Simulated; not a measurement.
# Si on the Li site in LiF: how the atoms around it move

Si on the Li site in LiF, a crystal with space group Fm3̄m: neutral, in a supercell of 54 atoms whose total spin moment was set to 1 μB. The atoms were relaxed with PBEsol.

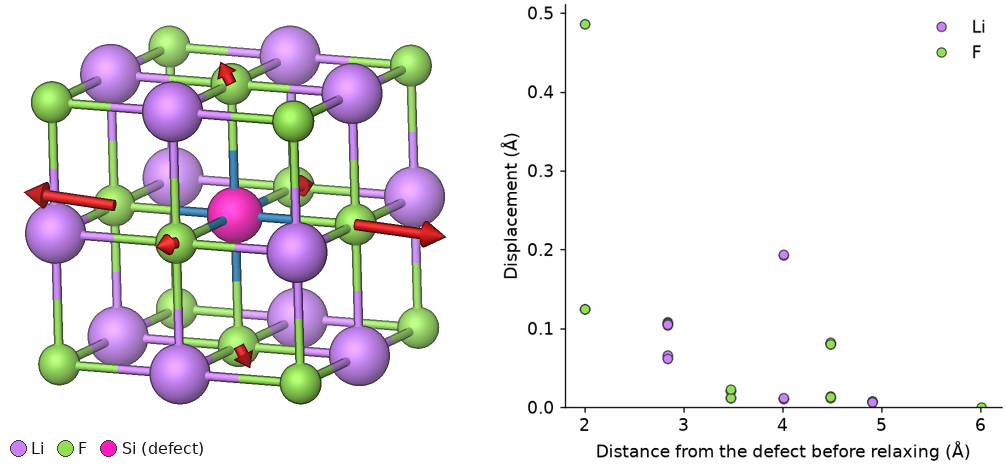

Left: the surroundings of the defect before relaxing, with arrows 3 times as long as the displacements. Right: how far each other atom moves.

The nearest neighbours of the Si atom are six F. Their distance from it grows from 2.00 to 2.24 Å on average. They don't all do so alike: afterwards they lie between 2.11 and 2.49 Å away. The largest displacement of another atom is 0.49 Å; beyond 4.2 Å, half the shortest distance between a defect and its periodic image, no atom moves by more than 0.09 Å.

The run (relaxation of atoms, PBEsol, spin-polarised, Li26SiF27, 54 atoms, k-mesh 1×1×1, cutoff 420 eV) took 2.4 min on 4 threads of Intel Xeon Platinum 8375C at 2.90GHz (Ice Lake), shared host.
